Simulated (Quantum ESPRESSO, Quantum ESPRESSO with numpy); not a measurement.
# Carriers in Rb2Te, part 5 of 5

How do electrons and holes move in Rb2Te? Find the band edges, their curvature and the transport coefficients against doping.

Quantum ESPRESSO 7.5; DFT LDA, scalar-relativistic, plane waves, GBRV ultrasoft pseudopotentials.

So far, gap on the ground-state mesh (eV): step 2 (a first look on a coarse mesh) 1.65; step 3 (relaxing the structure) 1.81. The relaxed cell has a = 8.261 Å (conventional setting).

### Step 7. Curvature at the band edges

Central differences along 13 directions give the curvature at each extremum. Two step lengths are used, which the caption names.

Contents of bands.in:

```
 &control
  verbosity = 'high'
    calculation='bands',
    prefix='x',
    outdir='./tmp',
    pseudo_dir='./pseudo',
 /
 &system
  nbnd = 21
    ibrav=0,
    nat=3,
    ntyp=2,
    ecutwfc=40.0,
    ecutrho=240.0,
    occupations='fixed',
 /
 &electrons
  diago_full_acc = .true.
  diago_thr_init = 1.0d-9
    conv_thr=1.0d-12,
    mixing_beta=0.7,
    electron_maxstep=100,
 /
ATOMIC_SPECIES
 Rb     85.4678  Rb.upf
 Te    127.6000  Te.upf
CELL_PARAMETERS angstrom
     0.000000000    4.130512711    4.130512711
     4.130512711    0.000000000    4.130512711
     4.130512711    4.130512711    0.000000000
ATOMIC_POSITIONS crystal
 Rb     0.250000000   0.250000000   0.250000000
 Rb     0.750000000   0.750000000   0.750000000
 Te     0.000000000   0.000000000   0.000000000
K_POINTS crystal
 159
   0.000000000  0.000000000  0.000000000 1
   0.000000000  0.005259132  0.005259132 1
   0.005259132  0.000000000  0.005259132 1
   0.005259132  0.005259132  0.000000000 1
   0.003718768  0.003718768  0.007437536 1
  -0.003718768  0.003718768  0.000000000 1
   0.003718768  0.007437536  0.003718768 1
  -0.003718768  0.000000000  0.003718768 1
      [... 151 more points cut here ...]
```

The run is started by

```sh
$ OMP_NUM_THREADS=1 mpirun -n 4 pw.x -nk 4 -in bands.in > bands.out
```

Log:

```text
[banner, memory and clock lines left out]
Program PWSCF v.7.5

     Atomic positions and unit cell read from directory:
     ./tmp/x.save/

     Message from routine setup:
     using ibrav=0 with symmetry is DISCOURAGED, use correct ibrav instead

     G-vector sticks info

     bravais-lattice index     =            0
     lattice parameter (alat)  =      11.0387  a.u.
     unit-cell volume          =     951.1269 (a.u.)^3
     number of atoms/cell      =            3
     number of atomic types    =            2
     number of electrons       =        24.00
     number of Kohn-Sham states=           21
     kinetic-energy cutoff     =      40.0000  Ry
     charge density cutoff     =     240.0000  Ry
     Exchange-correlation= SLA  PZ   NOGX NOGC
                           (   1   1   0   0   0   0   0)

     celldm(1)=  11.038697  celldm(2)=   0.000000  celldm(3)=   0.000000
     celldm(4)=   0.000000  celldm(5)=   0.000000  celldm(6)=   0.000000

     crystal axes: (cart. coord. in units of alat)
               a(1) = (   0.000000   0.707107   0.707107 )
               a(2) = (   0.707107   0.000000   0.707107 )
               a(3) = (   0.707107   0.707107   0.000000 )

     reciprocal axes: (cart. coord. in units 2 pi/alat)
               b(1) = ( -0.707107  0.707107  0.707107 )
               b(2) = (  0.707107 -0.707107  0.707107 )
               b(3) = (  0.707107  0.707107 -0.707107 )

     PseudoPot. # 1 for Rb read from file:
     ./pseudo/Rb.upf
     Pseudo is Ultrasoft + core correction, Zval =  9.0
     Using radial grid of  881 points,  6 beta functions with:
                l(1) =   0
                l(2) =   0
                l(3) =   1
                l(4) =   1
                l(5) =   2
                l(6) =   2
     Q(r) pseudized with  8 coefficients,  rinner =    1.900   1.900   1.900
                                                       1.900   1.900

     PseudoPot. # 2 for Te read from file:
     ./pseudo/Te.upf
     Pseudo is Ultrasoft + core correction, Zval =  6.0
     Using radial grid of  891 points,  5 beta functions with:
                l(1) =   0
                l(2) =   0
                l(3) =   1
                l(4) =   1
                l(5) =   2
     Q(r) pseudized with  6 coefficients,  rinner =    1.800   1.800   1.800
                                                       1.800   1.800

     atomic species   valence    mass     pseudopotential
     Rb                9.00    85.46780     Rb( 1.00)
     Te                6.00   127.60000     Te( 1.00)

     48 Sym. Ops., with inversion, found

   Cartesian axes

     site n.     atom                  positions (alat units)
         1        Rb     tau(   1) = (   0.3535534   0.3535534   0.3535534  )
         2        Rb     tau(   2) = (   1.0606602   1.0606602   1.0606602  )
         3        Te     tau(   3) = (   0.0000000   0.0000000   0.0000000  )

   Crystallographic axes

     site n.     atom                  positions (cryst. coord.)
         1        Rb     tau(   1) = (  0.2500000  0.2500000  0.2500000  )
         2        Rb     tau(   2) = (  0.7500000  0.7500000  0.7500000  )
         3        Te     tau(   3) = (  0.0000000  0.0000000  0.0000000  )

     number of k points=   159
                       cart. coord. in units 2pi/alat
        k(    1) = (   0.0000000   0.0000000   0.0000000), wk =   0.0125786
        k(    2) = (   0.0074375  -0.0000000   0.0000000), wk =   0.0125786
        k(    3) = (  -0.0000000   0.0074375   0.0000000), wk =   0.0125786
        k(    4) = (   0.0000000  -0.0000000   0.0074375), wk =   0.0125786
        k(    5) = (   0.0052591   0.0052591   0.0000000), wk =   0.0125786
        k(    6) = (   0.0052591  -0.0052591   0.0000000), wk =   0.0125786
        [...]

                       cryst. coord.
        k(    1) = (   0.0000000   0.0000000   0.0000000), wk =   0.0125786
        k(    2) = (   0.0000000   0.0052591   0.0052591), wk =   0.0125786
        k(    3) = (   0.0052591   0.0000000   0.0052591), wk =   0.0125786
        k(    4) = (   0.0052591   0.0052591   0.0000000), wk =   0.0125786
        k(    5) = (   0.0037188   0.0037188   0.0074375), wk =   0.0125786
        k(    6) = (  -0.0037188   0.0037188  -0.0000000), wk =   0.0125786
        [...]

     Dense  grid:    59679 G-vectors     FFT dimensions: (  60,  60,  60)

     Smooth grid:    32647 G-vectors     FFT dimensions: (  45,  45,  45)

     Dynamical RAM for                 wfc:       1.30 MB

     Dynamical RAM for     wfc (w. buffer):       1.30 MB

     Dynamical RAM for           str. fact:       1.82 MB

     Dynamical RAM for           local pot:       0.00 MB

     Dynamical RAM for          nlocal pot:       3.04 MB

     Dynamical RAM for                qrad:       2.49 MB

     Dynamical RAM for          rho,v,vnew:       7.68 MB

     Dynamical RAM for           G-vectors:       3.66 MB

     Dynamical RAM for          h,s,v(r/c):       0.08 MB

     Dynamical RAM for          <psi|beta>:       0.02 MB

     Dynamical RAM for                 psi:       2.60 MB

     Dynamical RAM for                hpsi:       2.60 MB

     Dynamical RAM for                spsi:       2.60 MB

     Dynamical RAM for      wfcinit/wfcrot:       2.61 MB

     Dynamical RAM for           addusdens:      43.48 MB

     The potential is recalculated from file :
     ./tmp/x.save/charge-density

     negative rho (up, down):  1.261E-01 0.000E+00
     Starting wfcs are   24 randomized atomic wfcs

     Band Structure Calculation
     Davidson diagonalization with overlap

     Computing kpt #:     1  of    40 on this pool

     Computing kpt #:     2  of    40 on this pool

     Computing kpt #:     3  of    40 on this pool

     Computing kpt #:     4  of    40 on this pool

     Computing kpt #:     5  of    40 on this pool

     Computing kpt #:     6  of    40 on this pool

     Computing kpt #:     7  of    40 on this pool

     Computing kpt #:     8  of    40 on this pool

     Computing kpt #:     9  of    40 on this pool

     Computing kpt #:    10  of    40 on this pool

     Computing kpt #:    11  of    40 on this pool

     Computing kpt #:    12  of    40 on this pool

     Computing kpt #:    13  of    40 on this pool

     Computing kpt #:    14  of    40 on this pool

     Computing kpt #:    15  of    40 on this pool

     Computing kpt #:    16  of    40 on this pool

[...]
Computing kpt #:    33  of    40 on this pool

     Computing kpt #:    34  of    40 on this pool

     Computing kpt #:    35  of    40 on this pool

     Computing kpt #:    36  of    40 on this pool

     Computing kpt #:    37  of    40 on this pool

     Computing kpt #:    38  of    40 on this pool

     Computing kpt #:    39  of    40 on this pool

     Computing kpt #:    40  of    40 on this pool

     ethr =  1.00E-09,  avg # of iterations = 32.1

     End of band structure calculation

          k = 0.0000 0.0000 0.0000 (  4015 PWs)   bands (ev):

   -23.5937 -23.5345  -7.8343  -7.8343  -7.8343  -7.5850  -7.5850  -7.5850
    -6.1014   2.3213   2.3213   2.3213   4.4497   6.8348   6.8348   9.1492
     9.1492   9.1492   9.5597   9.5597   9.5597

          k = 0.0074-0.0000 0.0000 (  4015 PWs)   bands (ev):

   -23.5937 -23.5346  -7.8344  -7.8344  -7.8343  -7.5852  -7.5850  -7.5850
    -6.1013   2.3209   2.3214   2.3214   4.4506   6.8348   6.8350   9.1485
     9.1488   9.1488   9.5582   9.5600   9.5600

          k =-0.0000 0.0074 0.0000 (  4015 PWs)   bands (ev):

   -23.5937 -23.5346  -7.8344  -7.8344  -7.8343  -7.5852  -7.5850  -7.5850
    -6.1013   2.3209   2.3214   2.3214   4.4506   6.8348   6.8350   9.1485
     9.1488   9.1488   9.5582   9.5600   9.5600

          k = 0.0000-0.0000 0.0074 (  4015 PWs)   bands (ev):

   -23.5937 -23.5346  -7.8344  -7.8344  -7.8343  -7.5852  -7.5850  -7.5850
    -6.1013   2.3209   2.3214   2.3214   4.4506   6.8348   6.8350   9.1485
     9.1488   9.1488   9.5582   9.5600   9.5600

     [... levels at further points cut ...]
          k =-0.6642-0.0429-0.0429 (  4071 PWs)   bands (ev):

   -23.5728 -23.5535  -8.1395  -7.9043  -7.9031  -7.5461  -7.5451  -7.5118
    -5.7280   1.7178   2.6213   2.6368   5.4578   6.5488   7.9001   8.3474
     8.8422   8.9421   9.4005   9.4234   9.5932

     XML data file, pseudopotentials, collected wavefunctions
```

It took 37 s on 4 MPI ranks of Arm Neoverse V2, shared host; peak memory 0.1 GiB.

Numbers from this step:

* gap: 1.808 eV
* least direct gap at the extrema: 2.128 eV

Principal masses from central differences at 0.008 and 0.03 1/Å; none where several bands meet, where no mass tensor could be fitted or where the gap at the point is too small for a parabola; 0.04 and 0.08 1/Å away from Γ, extrapolated to zero step, since the plane-wave count jumps with k. Band extrema:

```csv
band,point,k1,k2,k3,valleys in the zone,degeneracy,E - E_VBM (eV),direct gap there (eV),m1 (m_e),m2 (m_e),m3 (m_e),DOS mass of one valley (m_e),conductivity mass (m_e),non-parabolicity (1/eV)
conduction,Γ,0,0,0,1,1,1.808,2.128,0.277,0.277,0.277,0.277,0.277,-
conduction,X,0,-0.5,-0.5,3,1,2.792,2.792,0.621,1.54,1.54,1.14,1.03,-
valence,X,0,-0.5,-0.5,3,2,0,2.792,-,-,-,-,-,-
```

Cartesian directions of the cell. Directional masses, by row:

```csv
band,point,branch from the edge,offset from the edge (eV),m along 100 (m_e),m along 010 (m_e),m along 001 (m_e),m along 110 (m_e),m along 101 (m_e),m along 011 (m_e),m along 111 (m_e)
conduction,Γ,1,0,0.277,0.277,0.277,0.277,0.277,0.277,0.277
conduction,X,1,0,0.621,1.54,1.54,0.885,0.885,1.54,1.03
valence,X,1,0,2.93,22.8,22.8,5.19,5.19,7.64,4.97
valence,X,2,0,2.93,0.832,0.832,1.3,1.3,0.897,1.17
```

The band alignment (eV, zero at the valence-band maximum):

```csv
,energy (eV)
conduction Γ,1.81
conduction X,2.79
valence X,0.00
valence X,0.00
```

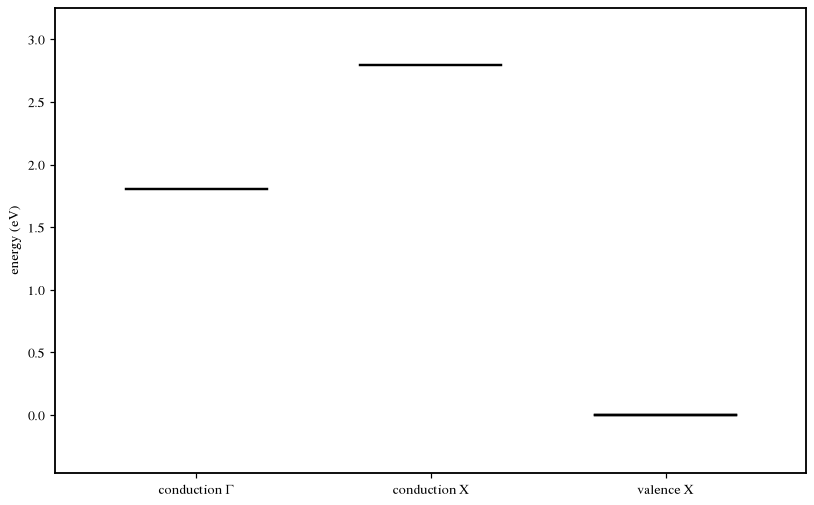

Band alignment.

The refined gap is 1.808 eV, within a few meV of the value on the ground-state mesh. Spin–orbit coupling is left out, and with these heavy atoms it can move the edges and change the masses.

### Step 8. Transport from the interpolated bands

The bands are interpolated by star functions and summed on a fine mesh. With rigid bands and one relaxation time τ, the Seebeck coefficient is free of τ and the conductivities scale with it.

This step: DFT LDA, scalar-relativistic, plane waves, GBRV ultrasoft pseudopotentials (Quantum ESPRESSO with numpy post-processing).

Numbers from this step:

```
hole density-of-states mass at 300 K     : 16.9 m_e, all valleys
electron density-of-states mass at 300 K : 0.279 m_e, all valleys; rough where light
gap used                                 : 1.808 eV
```

Rigid bands, constant relaxation time; rows that the mesh does not resolve are left out; x, y and z agree. Transport, by row, the first 40 of 47 rows:

```csv
T (K),"doping (cm^-3, + holes)",mu - E_VBM (eV),S x (uV/K),sigma/tau x (1/(Ω m s)),kappa_e/tau x (W/(m K s)),S² sigma/tau x (W/(m K² s)),"R_H, B along z (cm³/C)",Lorenz number (1e-8 V²/K²),conductivity mass (m_e),minority/majority carriers,mean S with tau ~ 1/DOS (uV/K)
300,-1.00e21,2.774,-15.2,5.73e19,4.41e14,1.33e10,-0.00629,2.56,0.491,4.40e-47,45.8
300,-3.00e20,2.317,-20.5,2.30e19,1.67e14,9.68e9,-0.0208,2.42,0.367,6.90e-39,-9.8
300,-1.00e20,2.068,-40.5,8.74e18,6.21e13,1.43e10,-0.0625,2.37,0.322,3.20e-34,-21.1
300,-3.00e19,1.925,-85.3,2.81e18,1.85e13,2.04e10,-0.208,2.2,0.301,2.60e-31,-49.1
300,-1.00e19,1.857,-149.4,9.61e17,5.86e12,2.14e10,-0.625,2.03,0.293,1.10e-29,-111.3
300,-3.00e18,1.81,-239.8,2.93e17,1.68e12,1.68e10,-2.08,1.91,0.289,2.30e-28,-194.7
300,-1.00e18,1.777,-330.3,9.80e16,5.50e11,1.07e10,-6.24,1.87,0.288,2.50e-27,-282.4
300,-1.00e17,1.715,-526.7,9.82e15,5.45e10,2.73e9,-62.4,1.85,0.287,2.70e-25,-477.4
300,1.00e17,0.2525,1014,5.31e14,2.06e9,5.47e8,85.5,1.29,5.3,2.70e-25,1006
300,1.00e18,0.193,815.9,5.31e15,2.06e10,3.54e9,8.55,1.29,5.3,2.70e-27,808
300,3.00e18,0.1646,721.2,1.59e16,6.19e10,8.29e9,2.85,1.29,5.3,3.00e-28,713.4
300,1.00e19,0.1334,617.4,5.31e16,2.06e11,2.03e10,0.855,1.29,5.3,2.70e-29,609.6
300,3.00e19,0.1049,522.8,1.59e17,6.19e11,4.35e10,0.285,1.3,5.31,3.00e-30,515
300,1.00e20,0.0733,419,5.30e17,2.07e12,9.30e10,0.0857,1.3,5.32,2.70e-31,411.4
300,3.00e20,0.0436,324.4,1.58e18,6.27e12,1.66e11,0.0287,1.32,5.35,2.80e-32,317
300,1.00e21,0.008,220.8,5.17e18,2.15e13,2.52e11,0.0088,1.39,5.46,2.10e-33,214.4
600,-1.00e21,2.74,-32,5.60e19,9.00e14,5.73e10,-0.00644,2.68,0.504,3.70e-23,41.8
600,-3.00e20,2.312,-40.9,2.28e19,3.23e14,3.83e10,-0.0208,2.36,0.37,5.00e-19,-17.5
600,-1.00e20,2.059,-79,8.62e18,1.14e14,5.37e10,-0.0626,2.21,0.327,2.00e-16,-43.4
600,-3.00e19,1.906,-148.3,2.74e18,3.31e13,6.03e10,-0.208,2.01,0.308,1.30e-14,-100.3
600,-1.00e19,1.819,-229.7,9.33e17,1.07e13,4.92e10,-0.625,1.91,0.302,2.00e-13,-178.4
600,-3.00e18,1.746,-328.2,2.82e17,3.15e12,3.04e10,-2.08,1.86,0.3,2.80e-12,-275.2
600,-1.00e18,1.686,-421.3,9.43e16,1.05e12,1.67e10,-6.25,1.85,0.299,2.70e-11,-367.7
600,-1.00e17,1.566,-619,9.44e15,1.04e11,3.62e9,-62.5,1.84,0.299,2.80e-9,-565.1
600,1.00e17,0.5466,1069,4.49e14,3.07e9,5.13e8,96.6,1.14,6.27,2.80e-9,1074
600,1.00e18,0.4275,870.2,4.49e15,3.07e10,3.40e9,9.66,1.14,6.27,2.80e-11,875.9
600,3.00e18,0.3707,775.6,1.35e16,9.21e10,8.11e9,3.22,1.14,6.27,3.10e-12,781.2
600,1.00e19,0.3084,671.8,4.49e16,3.07e11,2.03e10,0.967,1.14,6.27,2.80e-13,677.5
600,3.00e19,0.2515,577.1,1.35e17,9.21e11,4.49e10,0.322,1.14,6.28,3.10e-14,582.8
600,1.00e20,0.1888,473.4,4.48e17,3.07e12,1.00e11,0.0968,1.14,6.29,2.70e-15,479.2
600,3.00e20,0.1308,378.7,1.34e18,9.25e12,1.92e11,0.0324,1.15,6.31,3.00e-16,384.8
600,1.00e21,0.0643,274.8,4.40e18,3.11e13,3.32e11,0.0098,1.18,6.41,2.50e-17,282.1
900,-3.00e20,2.301,-61.7,2.25e19,4.66e14,8.55e10,-0.0209,2.3,0.376,2.60e-12,-26.5
900,-1.00e20,2.043,-112.5,8.43e18,1.58e14,1.07e11,-0.0627,2.09,0.334,2.20e-10,-67.2
900,-3.00e19,1.874,-193.7,2.66e18,4.62e13,1.00e11,-0.209,1.93,0.317,6.50e-9,-139.9
900,-1.00e19,1.764,-280.7,9.03e17,1.51e13,7.11e10,-0.627,1.86,0.312,8.00e-8,-224.3
900,-3.00e18,1.662,-381.5,2.72e17,4.50e12,3.97e10,-2.09,1.84,0.31,9.90e-7,-324.1
900,-1.00e18,1.575,-475.3,9.10e16,1.50e12,2.06e10,-6.27,1.83,0.31,9.20e-6,-417.7
900,-1.00e17,1.395,-673.2,9.12e15,1.52e11,4.13e9,-62.6,1.85,0.309,9.30e-4,-615.5
900,1.00e17,0.8537,1043,4.04e14,4.53e10,4.39e8,61.4,12.5,6.98,9.30e-4,-
```

Mean of the diagonal. The Seebeck coefficient by p-type doping:

```csv
p-type doping (cm^-3),300 K (μV/K),600 K (μV/K),900 K (μV/K)
1.0e17,1014,1069,1043
1.0e18,816,870,894
3.0e18,721,776,800
1.0e19,617,672,696
3.0e19,523,577,602
1.0e20,419,473,498
3.0e20,324,379,403
1.0e21,221,275,299
```

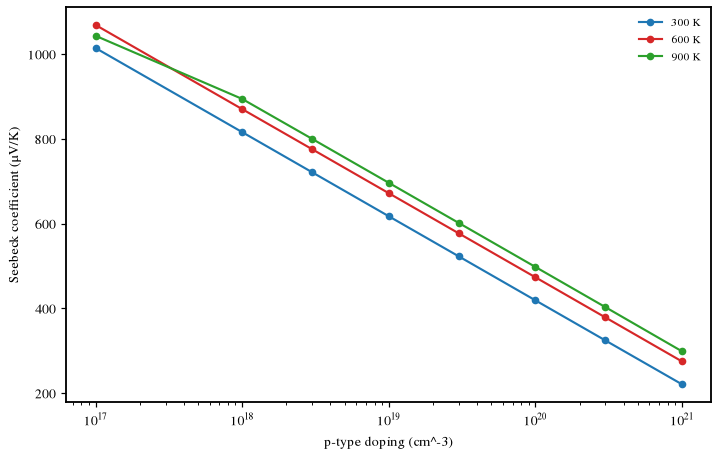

Seebeck coefficient, plotted against p-type doping.

The density of states has structure finer than the step of the table below, so its rows give means over 0.25 eV, whole bins alone (the curve runs from -1.5 to 3.3 eV). Peaks (eV: height): -0.660: 12.0, -0.220: 18.3.

Table of density of states by energy, zero at the valence-band maximum; means over each step:

```csv
energy (eV),density of states (states/eV/cell)
-1.25,0
-1.00,0.278
-0.75,5.19
-0.50,3.25
-0.25,9.54
0.00,5.74
0.25,0
0.50,0
0.75,0
1.00,0
1.25,0
1.50,0
1.75,0.00673
2.00,0.0699
2.25,0.126
2.50,0.188
2.75,0.504
3.00,2.42
```

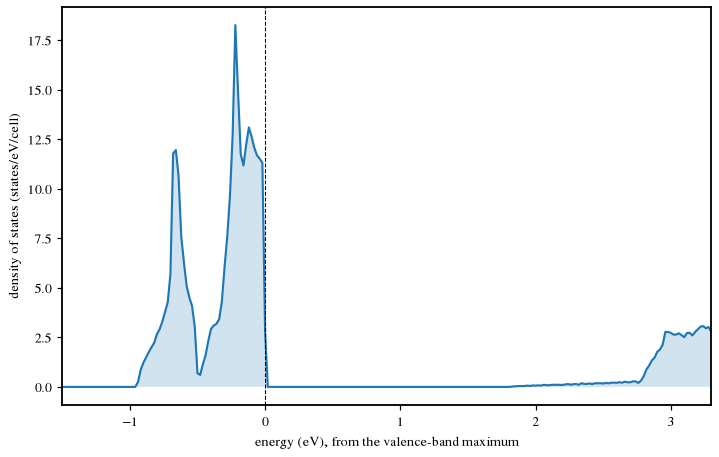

Density of states, plotted against energy.

Settings: bands on 12×12×12 points, 491 star functions (5 a point), sums on 77×77×77; no shift of the gap.

The thermal density-of-states mass of electrons, 0.28 mₑ, agrees with 0.28 mₑ from the curvature and the valley count.

### Step 9. What came out

```json
{
 "gap": "1.808 eV, indirect",
 "valence-band maximum": "X",
 "conduction-band minimum": "Γ",
 "electron masses (mₑ)": "0.277, 0.277, 0.277",
 "hole valleys": "3",
 "hole masses along [100], from the top branch down (mₑ)": "2.93, 2.93",
 "hole masses along [111], from the top branch down (mₑ)": "4.97, 1.17",
 "Seebeck coefficient at 300 K, n-type 1e19 cm⁻³ (x, y, z)": "-149, -149, -149 µV/K",
 "Seebeck coefficient at 300 K, p-type 1e19 cm⁻³ (x, y, z)": "617, 617, 617 µV/K"
}
```

What this shows: Rb2Te has an indirect gap of 1.81 eV at this level, from X to Γ, with conductivity masses of 0.28 mₑ (from the curvature) for electrons and 5.3 mₑ (thermal average) for holes. The conduction valley is nearly isotropic. The valence top is 2-fold degenerate, so holes have several branches whose masses depend on direction. At 1e20 cm⁻³ and 300 K the power factor over τ is larger for holes, by a factor of 6.5; equal relaxation times are assumed, which favours heavy bands. Between 1e17 and 1e18 cm⁻³ the Seebeck coefficient of holes falls by 198 µV/K, the (k/e) ln 10 = 198 µV/K a decade of a non-degenerate gas. At 300 K and 1e18 cm⁻³ the holes give a Lorenz number of 1.29e-8 V²/K², against 1.86e-8 for one parabolic band: bands that are flat along one direction or narrow against kT pull it down (1.49e-8 in two dimensions). Holes this heavy tend to trap themselves as small polarons, for which band transport fails. Semilocal functionals usually give gaps that are too small, and light masses that are too light along with them. Spin–orbit coupling is left out, which can shift and split bands of the heavier elements.

[Launcher and loader lines and one remark on files are left out of these logs.]

[Logs are printed without paths, hosts, clocks, repeated set-up lines and the standing remarks that a program may print on its own settings, such as how far it seeks lower states.]

[Hosts, paths, dates, database ids (printed as entryN), source tags and the programs' standing remarks are cut or masked in the printed files.]
